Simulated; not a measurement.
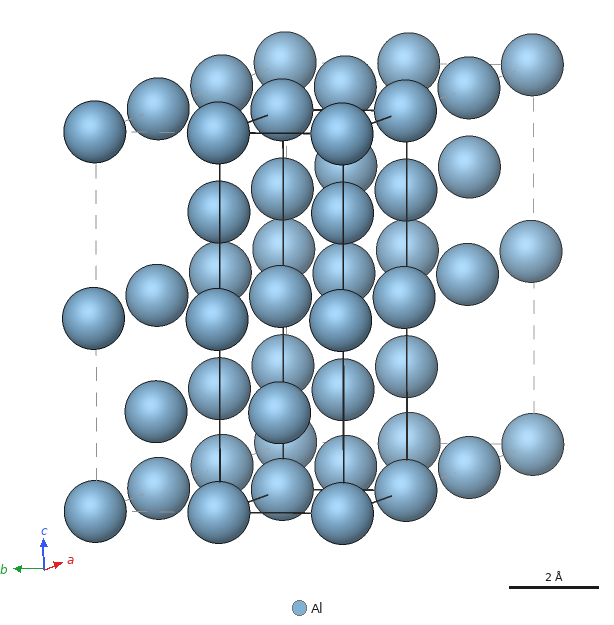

This spheres-only model is shown from a general direction. The drawing covers 3×2×1 cells, and the solid lines enclose one unit cell.

Al, a = 2.75 Å, b = 2.80 Å, c = 8.82 Å, α = 89.92°, β = 90.13°, γ = 119.34°.

Setup: unnamed code, DFT PBE, scalar-relativistic, plane waves, PAW; E_cut = 420 eV, the zone sampled with 16×16×4 points, Gaussian smearing of 0.1 eV, no spin polarisation.

> What is the band gap, if any?

A metal: bands cross the Fermi level.

> How far is the cell from zero pressure?

The computed pressure is 11.4 GPa (compressed: it would expand). The stress isn't hydrostatic: its largest component is 14.3 GPa.

The cell started as a structure listed in the Materials Project. The cell was then strained or its atoms displaced on purpose. A calculation with the program used it as input.

At this level of theory the cell isn't at rest (compressed, at 11 GPa and forces up to 0.8 eV/Å), so its distances can differ from those at equilibrium, the more so the softer the solid.

Run time: the PBE single point behind this (4 atoms in its input) took 48 s of wall time on one thread (processor not recorded). The program was a development build.
